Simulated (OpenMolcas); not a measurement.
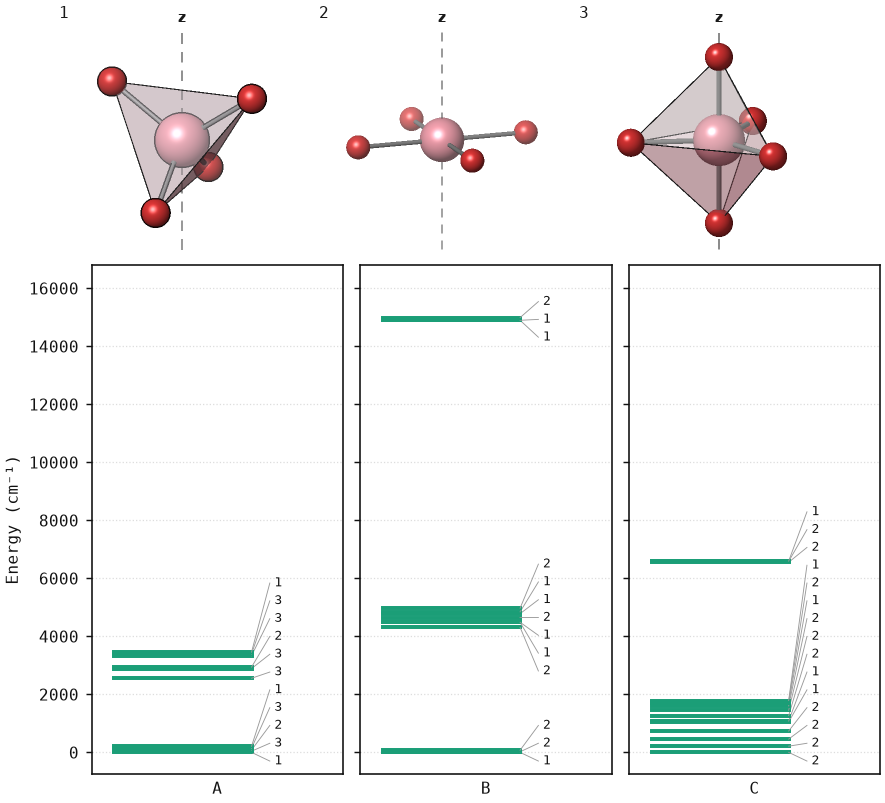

Co³⁺ (3d⁶) among point charges in three arrangements (top) and its lowest levels in each (bottom, numbers are degeneracies). Computed with OpenMolcas: state-averaged SS-CASPT2, IPEA shift 0.25, imaginary shift 0.1 hartree, closed shells 3s 3p correlated, active space 6 electrons in the shell 3d, basis ANO-RCC-VDZP, DKH2 scalar Hamiltonian, spin-orbit coupling by RASSI with atomic mean-field integrals.

(1) 4 point charges of −1.5 e at 1.63 Å, arranged as: tetrahedron (Td)
(2) 4 point charges of −2.5 e at 2 Å, arranged as: square (D4h)
(3) 5 point charges of −1 e at 1.71 Å, arranged as: trigonal bipyramid (D3h), axial distortion 0.96

Match the level schemes to the arrangements.

Answer. A is (1). The ground level is A₁, non-degenerate, 100 % from states of spin multiplicity 5. The next level lies at 40 cm⁻¹ (T₁). B is (2). The ground level is A₁, non-degenerate, 100 % from states of spin multiplicity 5. The next level lies at 19 cm⁻¹ (E). C is (3). The ground level is E, doubly degenerate, 100 % from states of spin multiplicity 5. Its principal g values are 0.00, 0.00 and 12.00, easy-axis. The next level lies at 213 cm⁻¹.

Caveat: point charges lack covalency, field too small at true ligand charges; small active space favours high spin, ground spin may be wrong.

Run times: 3 timed runs behind this took 6.6 to 8.4 s of wall time each, on one thread of Arm Neoverse V2 (where recorded). Some hosts were shared with other jobs.
